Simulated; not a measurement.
**Zr_Be (+1) in a 72-atom cell of BeH2 (Ibam)**

Wanted: the geometry of Zr_Be at charge +1 in BeH2 (Ibam), and the states that it brings. We take a cell of 72 host atoms with 1 Be taken out and 1 Zr put in.

Main program and level: unnamed code; plane-wave PAW DFT, PBEsol; relaxation and single points of a defect supercell at fixed charge in a uniform background.

### 1. Starting point

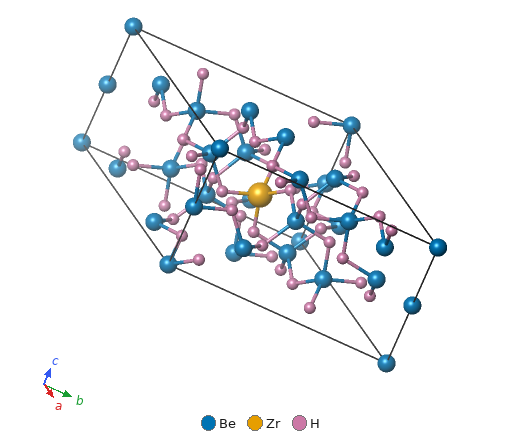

The starting structure, seen slightly off an axis (beryllium blue, zirconium orange, hydrogen pink). Bonds to atoms that aren't drawn are left out. Some periodic images of atoms are drawn too.

The cell holds 72 atoms: 23 Be, 1 Zr and 48 H. Its edges and angles: a = 11.554 Å, b = 8.530 Å, c = 9.624 Å, α = 78.8°, β = 46.4°, γ = 54.8°. It derives from BeH2 (space group Ibam). Nearest the centre at fractional (0.125, 0.625, 0.875): Zr5 at 0.00 Å, H33 at 1.44 Å, H37 at 1.44 Å, H65 at 1.44 Å, H28 at 1.44 Å, Be10 at 2.44 Å, Be20 at 2.44 Å, Be13 at 2.44 Å. The cell carries charge +1.

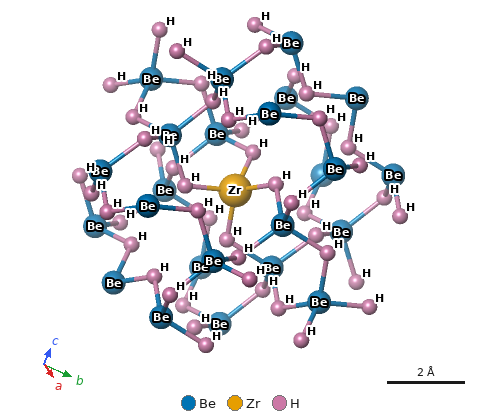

The atoms within 5 Å of the centre.

Screening for the image-charge correction: ε∞ = (3.63, 3.74, 3.59), ε0 = (4.37, 5.16, 5.26), computed on the host (DFPT, PBEsol).

The cell's shortest repeat is 8.0 Å.

The run is spin-polarised, with the moment locked to 1 μB.

### 2. Geometry, PBEsol

Each atom starts 0.08 Å or so off its site in a random direction: a symmetric start keeps its symmetry, and would miss off-centre moves and Jahn–Teller distortions. Forces are taken at the zone centre alone. The cell holds 1 electron fewer than the neutral one, with a uniform background that keeps it neutral on the whole. The electron count is odd, so at least one spin is unpaired; this run locks the moment at 1 μB.

Input file qp1_M1.relax/input.yaml:

```yaml
crystal:
  lattice:
    - [0.0, 8.75658327, 7.53734062]
    - [3.99293485, 0.0, 7.53734062]
    - [3.99293485, 8.75658327, 0.0]
  atoms:
    - { symbol: Be, position: [0.125, 0.625, 0.375] }
    - { symbol: Be, position: [0.375, 0.875, 0.625] }
    - { symbol: Be, position: [0.625, 0.125, 0.875] }
    - { symbol: Be, position: [0.875, 0.375, 0.125] }
    - { symbol: Zr, position: [0.125, 0.625, 0.875] }
    - { symbol: Be, position: [0.375, 0.875, 0.125] }
    - { symbol: Be, position: [0.625, 0.125, 0.375] }
    - { symbol: Be, position: [0.875, 0.375, 0.625] }
    - { symbol: Be, position: [0.02468749, 0.47531251, 0.64340648] }
    - { symbol: Be, position: [0.27468749, 0.72531251, 0.89340648] }
    - { symbol: Be, position: [0.52468749, 0.97531251, 0.14340648] }
    - { symbol: Be, position: [0.77468749, 0.22531251, 0.39340648] }
    - { symbol: Be, position: [0.14340648, 0.35659352, 0.02468749] }
    - { symbol: Be, position: [0.39340648, 0.60659352, 0.27468749] }
    - { symbol: Be, position: [0.64340648, 0.85659352, 0.52468749] }
    - { symbol: Be, position: [0.89340648, 0.10659352, 0.77468749] }
    - { symbol: Be, position: [0.10659352, 0.89340648, 0.22531251] }
    - { symbol: Be, position: [0.35659352, 0.14340648, 0.47531251] }
    - { symbol: Be, position: [0.60659352, 0.39340648, 0.72531251] }
    - { symbol: Be, position: [0.85659352, 0.64340648, 0.97531251] }
    - { symbol: Be, position: [0.22531251, 0.77468749, 0.60659352] }
    - { symbol: Be, position: [0.47531251, 0.02468749, 0.85659352] }
    - { symbol: Be, position: [0.72531251, 0.27468749, 0.10659352] }
    - { symbol: Be, position: [0.97531251, 0.52468749, 0.35659352] }
    - { symbol: H, position: [0.16188844, 0.99211204, 0.24855818] }
    - { symbol: H, position: [0.41188844, 0.24211204, 0.49855818] }
    - { symbol: H, position: [0.66188844, 0.49211204, 0.74855818] }
    - { symbol: H, position: [0.91188844, 0.74211204, 0.99855818] }
    - { symbol: H, position: [0.00788796, 0.83811156, 0.40255866] }
    - { symbol: H, position: [0.25788796, 0.08811156, 0.65255866] }
    - { symbol: H, position: [0.50788796, 0.33811156, 0.90255866] }
    - { symbol: H, position: [0.75788796, 0.58811156, 0.15255866] }
    - { symbol: H, position: [0.24855818, 0.59744134, 0.66188844] }
    - { symbol: H, position: [0.49855818, 0.84744134, 0.91188844] }
    - { symbol: H, position: [0.74855818, 0.09744134, 0.16188844] }
    - { symbol: H, position: [0.99855818, 0.34744134, 0.41188844] }
    - { symbol: H, position: [0.09744134, 0.74855818, 0.99211204] }
    - { symbol: H, position: [0.34744134, 0.99855818, 0.24211204] }
    - { symbol: H, position: [0.59744134, 0.24855818, 0.49211204] }
    - { symbol: H, position: [0.84744134, 0.49855818, 0.74211204] }
    - { symbol: H, position: [0.21955135, 0.78044865, 0.46069923] }
    - { symbol: H, position: [0.46955135, 0.03044865, 0.71069923] }
    - { symbol: H, position: [0.71955135, 0.28044865, 0.96069923] }
    - { symbol: H, position: [0.96955135, 0.53044865, 0.21069923] }
    - { symbol: H, position: [0.21069923, 0.28930077, 0.46955135] }
    - { symbol: H, position: [0.46069923, 0.53930077, 0.71955135] }
    - { symbol: H, position: [0.71069923, 0.78930077, 0.96955135] }
    - { symbol: H, position: [0.96069923, 0.03930077, 0.21955135] }
    - { symbol: H, position: [0.03044865, 0.46955135, 0.78930077] }
    - { symbol: H, position: [0.28044865, 0.71955135, 0.03930077] }
    - { symbol: H, position: [0.53044865, 0.96955135, 0.28930077] }
    - { symbol: H, position: [0.78044865, 0.21955135, 0.53930077] }
    - { symbol: H, position: [0.03930077, 0.96069923, 0.78044865] }
    - { symbol: H, position: [0.28930077, 0.21069923, 0.03044865] }
    - { symbol: H, position: [0.53930077, 0.46069923, 0.28044865] }
    - { symbol: H, position: [0.78930077, 0.71069923, 0.53044865] }
    - { symbol: H, position: [0.15255866, 0.50144182, 0.25788796] }
    - { symbol: H, position: [0.40255866, 0.75144182, 0.50788796] }
    - { symbol: H, position: [0.65255866, 0.00144182, 0.75788796] }
    - { symbol: H, position: [0.90255866, 0.25144182, 0.00788796] }
    - { symbol: H, position: [0.00144182, 0.65255866, 0.58811156] }
    - { symbol: H, position: [0.25144182, 0.90255866, 0.83811156] }
    - { symbol: H, position: [0.50144182, 0.15255866, 0.08811156] }
    - { symbol: H, position: [0.75144182, 0.40255866, 0.33811156] }
    - { symbol: H, position: [0.24211204, 0.41188844, 0.84744134] }
    - { symbol: H, position: [0.49211204, 0.66188844, 0.09744134] }
    - { symbol: H, position: [0.74211204, 0.91188844, 0.34744134] }
    - { symbol: H, position: [0.99211204, 0.16188844, 0.59744134] }
    - { symbol: H, position: [0.08811156, 0.25788796, 0.00144182] }
    - { symbol: H, position: [0.33811156, 0.50788796, 0.25144182] }
    - { symbol: H, position: [0.58811156, 0.75788796, 0.50144182] }
    - { symbol: H, position: [0.83811156, 0.00788796, 0.75144182] }
  host:
    repeats: [1, 1, 1]
    atoms:
      - { symbol: Be, position: [0.125, 0.625, 0.375] }
      - { symbol: Be, position: [0.375, 0.875, 0.625] }
      # ... 70 more atoms of the perfect host
total_charge: 1
basis:
  ecutwfc: 420
  xc_grid: 2
hamiltonian:
  xc: pbesol
  pseudopotentials: { kind: paw, paw: { folder: soft_1 }, xc_functional: pbe }
kpoints:
  mp_grid: { grid: [1, 1, 1] }
magnetization:
  spin_polarized: true
  initial_magnetization: 1
  spin_locking: { lock_magnetization: hard }
scf:
  occupations: { method: fixed }
  max_iter: 80
output:
  forces: true
  charged_corrections:
    epsilon: [3.63, 3.74, 3.59]
    static_epsilon: [4.37, 5.16, 5.26]
    defect_position: [0.125, 0.625, 0.875]
relax:
  f_tol: 0.02
  max_steps: 80
  random_displacement: { amplitude: 0.08, seed: 4196 }
checkpoint:
  write: "../qp1_M1.relax.run"
  compress: false
  write_wavefunctions: true
  write_every: 100000
```

Started as:

```console
$ dft run input.yaml --threads 4 --pin off --max-ram 15073MiB --backend cpu --events-out ev --progress --plain --runs-dir out
```

Numbers of over 12 decimals in the logs are rounded to 6 here.

The program printed:

```text
[... repeated set-up lines and file paths are left out, and long positions are rounded to six places ...]
Engine: dft, aarch64-unknown-linux-gnu
Pseudopotentials: kind: paw
Pseudopotential: Be, paw, valence charge 2, recommended cutoff 420 eV (normal), soft_1/Be.paw
Pseudopotential: Zr, paw, valence charge 12, recommended cutoff 420 eV (normal), soft_1/Zr.paw
Pseudopotential: H, paw, valence charge 1, recommended cutoff 420 eV (normal), soft_1/H.paw
Functional definition: PBEsol
  exchange = pbesol_x
  correlation = pbesol_c
Crystal: 72 atoms, lattice volume = 527.078 Å³
Basis set: ecut = 420 eV, 10297 PW (Γ), exchange–correlation on 160×120×144 points (8 copies of the dense FFT grid, shifted against one another)
Bands: 125, of which v1, the nominal top of the filled ones, is band 53 counted from 1 (52 counted from 0)
Symmetry: 1 space group operations
k-points: 1
Non-local potential: Be, projectors of the file, l = 0: 2, l = 1: 2, l = 2: 1
Non-local potential: Zr, projectors of the file, l = 0: 3, l = 1: 2, l = 2: 2, l = 3: 1
Non-local potential: H, projectors of the file, l = 0: 2, l = 1: 1
PAW form: soft (Blöchl's): semilocal exchange-correlation on the pseudo side does not see the compensation charge
PAW frozen core: Be, regenerated for the run's functional, and the local potential with it (the file was generated under x = pbe(κ = 0.804, μ = 0.219515), c = pbe(β = 0.066725))
PAW frozen core: Zr, regenerated for the run's functional, and the local potential with it (the file was generated under x = pbe(κ = 0.804, μ = 0.219515), c = pbe(β = 0.066725))
PAW one-centre angular grid: Be, 110 points (default); XC on 64 Gauss nodes
PAW one-centre angular grid: Zr, 590 points (default); XC on 64 Gauss nodes
PAW one-centre angular grid: H, 110 points (default); XC on 64 Gauss nodes
Initial density: superposition of atomic densities (chi_scale 0.1, normalization cell, long waves kept (reshape's long-wave potential 0.08 eV rms))
Starting moments: Σ|m| = 1 μB on 72 of 72 sites
Initial wavefunctions: pseudopotential atomic-orbital guess
Functional: x = pbesol(κ = 0.804, μ = 0.123457), c = pbesol(β = 0.046)
SCF iter   1: F=—  HF=-6964.022064 eV  |F-HF|=—  |Δ(HF+E_count)|=         —  Δρ=4.73e-2 (↑4.73e-2 ↓4.72e-2)  dr2=4.07e1  dr2_m=1.50e-1  M=1.000 μB ∫|m|=1.019 μB  β_m=0.30  ethr=3.10e-3  ⟨swp⟩=5.0  Hψ=890  notcnv=0  defer=138
preconditioner: auto → Resta (q_TF=auto, 2.085 Å⁻¹)  ε∞=2.6  [insulator: Δε(μ)=0.547 eV  Ē_g=12.460 eV  n_scr=78 (ndim 8)  ℏωp=15.9 eV  f_vac=0.000  ε∞_Penn≈2.6]
spin=Collinear: Resta preconditioning applied to the charge; magnetization (m = ρ↑ − ρ↓) channel mixes plain (no charge-response kernel on spin).
SCF iter   2: F=—  HF=-6956.712693 eV  |F-HF|=—  |Δ(HF+E_count)|=    7.31e0  Δρ=3.30e-2 (↑3.27e-2 ↓3.30e-2)  dr2=2.02e1  dr2_m=7.42e-2  M=1.000 μB ∫|m|=1.021 μB  β_m=0.65  ethr=3.10e-3  ⟨swp⟩=2.0  Hψ=340  notcnv=0  defer=140
SCF iter   3: F=—  HF=-6949.722693 eV  |F-HF|=—  |Δ(HF+E_count)|=    6.99e0  Δρ=3.15e-3 (↑3.15e-3 ↓2.65e-3)  dr2=2.15e-1  dr2_m=2.22e-3  M=1.000 μB ∫|m|=1.081 μB  β_m=0.63  ethr=3.10e-3  ⟨swp⟩=3.0  Hψ=227  notcnv=0  defer=141
SCF iter   4: F=—  HF=-6949.723135 eV  |F-HF|=—  |Δ(HF+E_count)|=   4.42e-4  Δρ=1.49e-3 (↑1.49e-3 ↓1.42e-3)  dr2=2.96e-2  dr2_m=1.56e-4  M=1.000 μB ∫|m|=1.079 μB  β_m=0.81  ethr=2.05e-4  ⟨swp⟩=3.0  Hψ=382  notcnv=0  defer=141
SCF iter   5: F=—  HF=-6949.746022 eV  |F-HF|=—  |Δ(HF+E_count)|=   2.29e-2  Δρ=2.87e-4 (↑2.87e-4 ↓2.72e-4)  dr2=1.94e-3  dr2_m=2.82e-5  M=1.000 μB ∫|m|=1.084 μB  β_m=0.81  ethr=2.82e-5  ⟨swp⟩=2.0  Hψ=217  notcnv=0  defer=141
SCF iter   6: F=—  HF=-6949.747578 eV  |F-HF|=—  |Δ(HF+E_count)|=   1.56e-3  Δρ=7.17e-5 (↑6.93e-5 ↓7.17e-5)  dr2=1.06e-4  dr2_m=1.81e-6  M=1.000 μB ∫|m|=1.086 μB  β_m=0.90  ethr=1.85e-6  ⟨swp⟩=2.0  Hψ=353  notcnv=0  defer=141
SCF iter   7: F=—  HF=-6949.747696 eV  |F-HF|=—  |Δ(HF+E_count)|=   1.18e-4  Δρ=1.52e-5 (↑1.52e-5 ↓1.32e-5)  dr2=4.68e-6  dr2_m=7.13e-8  M=1.000 μB ∫|m|=1.086 μB  β_m=0.93  ethr=1.01e-7  ⟨swp⟩=2.0  Hψ=214  notcnv=0  defer=141
SCF iter   8: F=-6949.747703 eV  HF=-6949.747703 eV  |F-HF|=1.21e-7  |Δ(HF+E_count)|=   7.11e-6  Δρ=3.19e-6 (↑3.19e-6 ↓2.59e-6)  dr2=1.90e-7  dr2_m=4.21e-9  M=1.000 μB ∫|m|=1.086 μB  ethr=4.45e-9  ⟨swp⟩=3.0  Hψ=468  notcnv=0
SCF 1 converged in 8 iterations: F = -6949.747703 eV  dr2 = 1.90e-7
  greatest PAW one-centre occupation: 0.998 electrons in one spin orbital (limit 2), on the Zr atom at site 4 (counted from 0), in its partial waves of l = 0
relax step   1: F+E_penalty+E_count = -6949.74770331 eV  Δ(F+E_penalty+E_count) = +0.000e0 eV  max|allowed force component| = 8.844e0 eV/Å  Δτ_max = 0.0000 Å  (8 SCF iters, dr2 threshold 1.00e-5 eV, accepted)
[... the SCF cycles and remarks between the steps are left out from here to the last step ...]
relax step   2: F+E_penalty+E_count = -6956.37714978 eV  Δ(F+E_penalty+E_count) = -6.629e0 eV  max|allowed force component| = 3.497e0 eV/Å  Δτ_max = 0.1949 Å  (6 SCF iters, dr2 threshold 1.00e-4 eV, accepted)
relax step   3: F+E_penalty+E_count = -6959.51633105 eV  Δ(F+E_penalty+E_count) = -3.139e0 eV  max|allowed force component| = 9.552e-1 eV/Å  Δτ_max = 0.1927 Å  (6 SCF iters, dr2 threshold 1.00e-4 eV, accepted)
relax step   4: F+E_penalty+E_count = -6960.38832446 eV  Δ(F+E_penalty+E_count) = -8.720e-1 eV  max|allowed force component| = 1.746e-1 eV/Å  Δτ_max = 0.1860 Å  (6 SCF iters, dr2 threshold 6.81e-5 eV, accepted)
relax step   5: F+E_penalty+E_count = -6960.57893265 eV  Δ(F+E_penalty+E_count) = -1.906e-1 eV  max|allowed force component| = 2.203e-1 eV/Å  Δτ_max = 0.2000 Å  (7 SCF iters, dr2 threshold 1.91e-6 eV, accepted)
relax step   6: F+E_penalty+E_count = -6960.65499631 eV  Δ(F+E_penalty+E_count) = -7.606e-2 eV  max|allowed force component| = 3.568e-1 eV/Å  Δτ_max = 0.1966 Å  (7 SCF iters, dr2 threshold 3.03e-6 eV, accepted)
relax step   7: F+E_penalty+E_count = -6960.71540862 eV  Δ(F+E_penalty+E_count) = -6.041e-2 eV  max|allowed force component| = 2.036e-1 eV/Å  Δτ_max = 0.2000 Å  (6 SCF iters, dr2 threshold 1.00e-4 eV, accepted)
relax step   8: F+E_penalty+E_count = -6960.75308176 eV  Δ(F+E_penalty+E_count) = -3.767e-2 eV  max|allowed force component| = 1.589e-1 eV/Å  Δτ_max = 0.1031 Å  (6 SCF iters, dr2 threshold 1.35e-5 eV, accepted)
relax step   9: F+E_penalty+E_count = -6960.75268260 eV  Δ(F+E_penalty+E_count) = +3.992e-4 eV  max|allowed force component| = 1.250e-1 eV/Å  Δτ_max = 0.0718 Å  (6 SCF iters, dr2 threshold 8.22e-6 eV, rejected (line search))
SCF iter   1: F=—  HF=-6960.778464 eV  |F-HF|=—  |Δ(HF+E_count)|=         —  Δρ=2.11e-3 (↑2.08e-3 ↓2.11e-3)  dr2=5.76e-2  dr2_m=4.22e-4  M=1.000 μB ∫|m|=1.139 μB  β_m=0.30  ethr=5.36e-4  ⟨swp⟩=5.0  Hψ=449  notcnv=0  defer=141
SCF iter   2: F=—  HF=-6960.771026 eV  |F-HF|=—  |Δ(HF+E_count)|=   7.44e-3  Δρ=1.49e-3 (↑1.46e-3 ↓1.49e-3)  dr2=2.76e-2  dr2_m=2.15e-4  M=1.000 μB ∫|m|=1.138 μB  β_m=0.64  ethr=5.49e-5  ⟨swp⟩=1.5  Hψ=267  notcnv=0  defer=141
SCF iter   3: F=—  HF=-6960.764775 eV  |F-HF|=—  |Δ(HF+E_count)|=   6.25e-3  Δρ=1.34e-4 (↑1.34e-4 ↓1.08e-4)  dr2=5.48e-4  dr2_m=7.13e-6  M=1.000 μB ∫|m|=1.138 μB  β_m=0.60  ethr=2.63e-5  ⟨swp⟩=3.0  Hψ=220  notcnv=0  defer=141
SCF iter   4: F=—  HF=-6960.764667 eV  |F-HF|=—  |Δ(HF+E_count)|=   1.08e-4  Δρ=3.71e-5 (↑3.71e-5 ↓3.37e-5)  dr2=2.59e-5  dr2_m=7.58e-7  M=1.000 μB ∫|m|=1.138 μB  β_m=0.66  ethr=5.22e-7  ⟨swp⟩=2.0  Hψ=223  notcnv=0  defer=139
SCF iter   5: F=—  HF=-6960.764736 eV  |F-HF|=—  |Δ(HF+E_count)|=   6.95e-5  Δρ=1.14e-5 (↑1.14e-5 ↓1.02e-5)  dr2=1.74e-6  dr2_m=9.70e-8  M=1.000 μB ∫|m|=1.138 μB  β_m=0.75  ethr=2.47e-8  ⟨swp⟩=2.0  Hψ=221  notcnv=0  defer=134
SCF iter   6: F=—  HF=-6960.764738 eV  |F-HF|=—  |Δ(HF+E_count)|=   1.14e-6  Δρ=2.83e-6 (↑2.83e-6 ↓2.47e-6)  dr2=1.11e-7  dr2_m=5.26e-9  M=1.000 μB ∫|m|=1.138 μB  β_m=0.87  ethr=1.66e-9  ⟨swp⟩=2.5  Hψ=220  notcnv=0  defer=134
SCF iter   7: F=-6960.764738 eV  HF=-6960.764738 eV  |F-HF|=2.10e-9  |Δ(HF+E_count)|=   1.20e-7  Δρ=3.84e-7 (↑3.84e-7 ↓3.45e-7)  dr2=3.41e-9  dr2_m=5.76e-11  M=1.000 μB ∫|m|=1.138 μB  ethr=9.52e-11  ⟨swp⟩=3.5  Hψ=469  notcnv=0
SCF 10 converged in 7 iterations: F = -6960.764738 eV  dr2 = 3.41e-9
relax step  10: F+E_penalty+E_count = -6960.76473767 eV  Δ(F+E_penalty+E_count) = -1.166e-2 eV  max|allowed force component| = 8.323e-3 eV/Å  Δτ_max = 0.0350 Å  (7 SCF iters, accepted)
NSCF: frozen V_eff on 1 k-points
the band table was solved once a step of the walk had ended and its energy, with any forces and stress, was formed, with the checks that follow a solve (1663 applications of the Hamiltonian). They found nothing against the state; [...]
SCF converged after 7 iterations
Stability checked in part: among states of this total moment the steps that led to this state did not find it unstable. No probe was made; neither looks for a lower state of another moment (fixed_total_moment; see scf.lower_state_search)
Magnetization: 1.0000 μB (53.0000 up, 52.0000 down)
Absolute magnetization: 1.1393 μB (∫|ρ↑−ρ↓|, with the PAW one-centre terms)
Spin contamination: 0.0031 ħ² per cell (⟨S²⟩ above its minimum at these occupations)
Per-site moments (μB) at R_I (Å): [(0.000261212, 0.588793), (0.000575155, 0.590713), (0.000259973, 0.588723), [... 69 left out ...]
Free energy (F): -6960.764738 eV
Harris-Foulkes:  -6960.764738 eV  (|F-HF|=2.10e-9)
Internal energy: -6960.764738 eV  (E = F + TS)
E sigma→0 (E₀):  -6960.764738 eV
Fermi energy:    2.167601 (↑ 2.167601, ↓ 0.050926) eV
--- Per-component energies (eV) ---
  E_band       = -514.674865
  E_kinetic    = 1428.468940
  E_local      = -2199.941814  (includes V_loc(G=0)·N_el)
  E_nonlocal   = 194.075074
  E_hartree    = 706.359803
  E_xc         = -1021.688738
  E_vxc        = -1183.376333  (∫ρ·V_xc dr)
  E_paw        = -4241.133298  (= ΣΔE_a)
  E_vpaw       = -166.570671  (= ΣTr[D̂ρ^β])
  E_aug_tail   = -0.049092  (compensation charges beyond the density's cutoff)
  E_ewald      = -1827.240552
  E_core_change = 0.384941  (= ΣΔE_core)
  E_smearing   = -0.000000  (= −TS)
  E_closure    = -0.000000  (closes the sum)
  E_deformation_potential = 9.806749  (in the stress; not in F)
  Σ components = -6960.764738   (vs F -6960.764738, Δ=0.00e0)
--- Forces (eV/Å), atoms counted from 1 ---
  atom   1  Be     0.00023420     0.00292097     0.00120862
  atom   2  Be    -0.00100443     0.00142116    -0.00496044
  [... 2 atoms left out ...]
  atom   5  Zr    -0.00338581    -0.00212852     0.00262731
  [... 4 atoms left out ...]
  atom  10  Be     0.00346779    -0.00032900    -0.00156637
  [... 2 atoms left out ...]
  atom  13  Be     0.00182241     0.00184796     0.00367940
  [... 6 atoms left out ...]
  atom  20  Be     0.00143874    -0.00267726     0.00195645
  atom  21  Be     0.00583824    -0.00387941    -0.00389864
  [... 6 atoms left out ...]
  atom  28  H      0.00030805     0.00248489     0.00206744
  [... 4 atoms left out ...]
  atom  33  H     -0.00715451     0.00349881     0.00113899
  [... 3 atoms left out ...]
  atom  37  H      0.00038008    -0.00393772    -0.00421119
  [... 8 atoms left out ...]
  atom  46  H     -0.00083714    -0.00278867    -0.00015357
  [... 18 atoms left out ...]
  atom  65  H     -0.00544082    -0.00243254    -0.00003826
  [... 7 atoms left out ...]
  max |Σ_I F_I| component: 1.19e-5 eV/Å
--- Charged-cell corrections in eV (Makov–Payne, q = +1.000 e, ε = [4.370, 5.160, 5.260]) ---
  F (periodic)     = -6960.764738  (uncorrected; the corrections below are reported, never added to it)
  E_corr1          = +0.519482  (monopole, q²α_M/2ε̄L, of the cell on which ε is isotropic)
  F Makov-Payne    = -6960.245256  (F + E_corr1; no measured alignment; for a localised charge, not one spread in a band: unchecked)
  no potential alignment in this run, which stands beside a crystal: run the host's input off dft write-host-input, and read the two finished runs by dft place-levels (neither reads a slab, a wire or a sheet, whose cell leaves a vacuum)
--- Band table (eV) ---
  k-point 0 ↑: bands = ["-47.0537", "-25.2535", "-25.2332", "-25.1483", [... 117 left out ...] "12.7142", "12.8700", "13.1366", "13.2063"]
  k-point 0 ↓: bands = ["-46.7396", "-25.0512", "-24.8718", "-24.5772", [... 117 left out ...] "12.7432", "12.9004", "13.1579", "13.2215"]
--- Relaxed structure (10 steps of the walk, 9 accepted, 0 SCFs on fresh bases) ---
  F+E_penalty+E_count = -6960.76473767 eV   max|allowed force component| = 8.323e-3 eV/Å
  atoms:
    - { symbol: Be, position: [0.126895, 0.627212, 0.373817] }
    - { symbol: Be, position: [0.376335, 0.881790, 0.627565] }
    [... 2 atoms left out ...]
    - { symbol: Zr, position: [0.059017, 0.690265, 0.940425] }
    [... 4 atoms left out ...]
    - { symbol: Be, position: [0.276315, 0.750602, 0.914752] }
    [... 2 atoms left out ...]
    - { symbol: Be, position: [0.156859, 0.334818, 0.003613] }
    [... 6 atoms left out ...]
    - { symbol: Be, position: [0.806770, 0.665104, 1.001655] }
    - { symbol: Be, position: [0.253873, 0.753302, 0.585073] }
    [... 6 atoms left out ...]
    - { symbol: H, position: [0.806705, 0.823645, 1.031878] }
    [... 4 atoms left out ...]
    - { symbol: H, position: [0.280818, 0.574913, 0.644493] }
    [... 3 atoms left out ...]
    - { symbol: H, position: [0.087818, 0.780518, 1.073021] }
    [... 8 atoms left out ...]
    - { symbol: H, position: [0.409245, 0.552685, 0.772050] }
    [... 18 atoms left out ...]
    - { symbol: H, position: [0.248443, 0.394300, 0.825178] }
    [... 7 atoms left out ...]
```

The job ended after 37 s (4 threads of Arm Neoverse V1, shared host; peak memory 0.85 GiB).

(Part 1 of 2 ends here.)

[Logs are printed without paths, hosts, clocks, repeated set-up lines and the standing remarks that a program may print on its own settings, such as how far it seeks lower states.]

[Hosts, paths, dates, database ids (printed as entryN), source tags and the programs' standing remarks are cut or masked in the printed files.]

[A defect's name tells the site on which it was built; relaxed atoms can leave that site.]

[For some hosts the program warned that the k-mesh of the response run may be too coarse for force constants and the static dielectric constant; such warnings are not shown here.]
